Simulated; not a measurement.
**CH₃Br (triplet): trial inputs and their diagnosis at distance Br1–H2 along a hydrogen transfer = 1.321 Å**

2 inputs are run for CH₃Br (triplet) as typed; the log has to tell whether the result can be used and what must change.

Computed with an electronic-structure code, Gaussian basis. Level: the settings change from run to run.

### Step 1. What is computed

The geometry derives from fragments relaxed apart (PBE0/def2-TZVP) and kept rigid, so it is no stationary point. A hydrogen atom is moved between rigid fragments. No spin-orbit coupling is included. The filled d shell of Br counts as core when cores are frozen.

5 atoms, charge 0, spin multiplicity 3.

Atoms are counted from 1 here; the program's logs count them from 0.

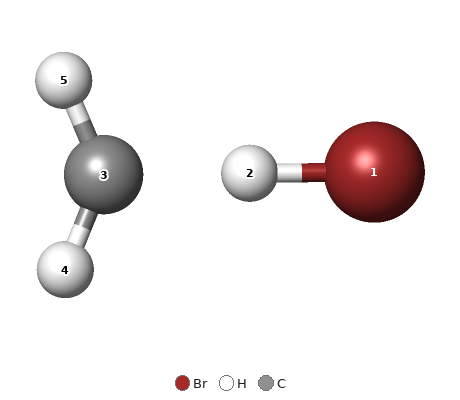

The structure; bromine red, hydrogen white, carbon grey; atoms are numbered from 1 in the order of the file.

### Step 2. Attempt 1

in.yaml reads:

```yaml
crystal:
  periodic: [false, false, false]
  atoms:
    - {symbol: Br, position_ang: [-0.236395, 0.000000, 0.000000]}
    - {symbol: H, position_ang: [0.462679, 0.000000, 0.000000]}
    - {symbol: C, position_ang: [1.281880, 0.000000, 0.000000]}
    - {symbol: H, position_ang: [1.501217, 0.000000, 0.527168]}
    - {symbol: H, position_ang: [1.501217, 0.000000, -0.527168]}
basis:
  gaussian: {orbitals: def2-SVP}
magnetization: {spin_polarized: true, initial_magnetization: 2}
hamiltonian: {xc: hf}
scf: {lower_state_search: off}
output: {forces: true, orbitals: {seedname: orbitals}}
```

Launch:

```console
$ dft run in.yaml --threads 1 --pin off --events-out ev --progress --plain --max-ram 2393MiB
```

The program printed:

```text
Functional definition: HF
  name "HF"
  cite "Fock, Z. Phys. 61, 126 (1930) doi:10.1007/BF01340294"
  parent pbe
  exchange = exact_x
  correlation = 0
these checks for a lower state are left out or cut short: stability, starts, cluster_reference, orbital_swaps, neighbouring_geometries, increment
603 factors; integrals over basis functions are off by at most 3.5e-4 eV
mean field evaluation 1: about -70979.3695 eV, gradient 3.6e1 eV
mean field evaluation 2: about -70979.4977 eV, gradient 3.6e1 eV
mean field evaluation 4: about -70985.6116 eV, gradient 3.4e0 eV
mean field evaluation 8: about -70985.8567 eV, gradient 4.1e-1 eV
mean field evaluation 16: about -70985.8660 eV, gradient 2.9e-6 eV
a density is far from that of the atoms, so the factors are made again for it
638 factors; integrals over basis functions are off by at most 3.4e-4 eV
mean field -70985.86601020 eV, -2608.6824599267 hartree, gradient 1.8e-6 eV, S^2 2.011139; 0 other end points of the search recorded, 0 dependent functions left out
the calculation of the forces begins
reference -70985.86601020 eV, -2608.6824599267 hartree; 23, 21 occupied and 38, 40 virtual orbitals, 638 factors
Total energy: -70985.86601020 eV, -2608.6824599267 hartree
Atom 0 at    -0.236395     0.000000     0.000000 Å, force  -190.381864     0.000000    -0.000000 eV/Å
Atom 1 at     0.462679     0.000000     0.000000 Å, force   153.401444    -0.000000    -0.000000 eV/Å
Atom 2 at     1.281880     0.000000     0.000000 Å, force   -48.815350     0.000000     0.000000 eV/Å
Atom 3 at     1.501217     0.000000     0.527168 Å, force    42.897885     0.000000    98.031622 eV/Å
Atom 4 at     1.501217     0.000000    -0.527168 Å, force    42.897885     0.000000   -98.031622 eV/Å
Dipole moment:     0.317014     0.000000     0.000000 e Å
Checks for a lower state left out: stability, starts, cluster_reference, orbital_swaps, neighbouring_geometries, increment
```

It took 0.48 s on 1 thread of AMD EPYC 9R45, shared host.

What is wrong: The run converged, which proves nothing about the input. The coordinates are scaled by the bohr-ångström factor. The shortest distance is 0.57 Å, against 1.08 Å in the geometry of step 1. Its energy belongs to another geometry. Fix: restore the coordinates in ångström.

### Step 3. Attempt 2

in.yaml reads:

```yaml
crystal:
  periodic: [false, false, false]
  atoms:
    - {symbol: Br, position_ang: [-0.446702, 0.000000, 0.000000]}
    - {symbol: H, position_ang: [0.874298, 0.000000, 0.000000]}
    - {symbol: C, position_ang: [2.422298, 0.000000, 0.000000]}
    - {symbol: H, position_ang: [2.836766, 0.000000, 0.996161]}
    - {symbol: H, position_ang: [2.836766, 0.000000, -0.996161]}
basis:
  gaussian: {orbitals: 6-31G}
correlation: {method: sc_nevpt2, electrons: valence, active_space: {window: {electrons: 4, orbitals: 4}}}
scf: {omitted_lower_state_checks: [cluster_reference]}
magnetization: {spin_polarized: true, initial_magnetization: 2}
```

Launched as before.

The program printed:

```text
Error: invalid value for `correlation.active_space`: it starts from restricted Hartree–Fock orbitals; set hamiltonian.xc: hf without magnetization.spin_polarized
```

Wall time 0.03 s (1 thread of AMD EPYC 9R45, shared host).

**Diagnosis.** The run was refused. An active space is asked on unrestricted orbitals. Fix: drop spin_polarized: true.

### Step 4. Summary

```
attempt              level      ended                                                   cause    time
      1        HF/def2-SVP  converged  the coordinates are scaled by the bohr-ångström factor  0.48 s
      2  NEVPT2(4,4)/6-31G    refused       an active space is asked on unrestricted orbitals  0.03 s
```

1 converged, 1 refused. The input that converges on a wrong geometry or spin is the dangerous one: no error points at it, so geometry and ⟨S²⟩ have to be checked.
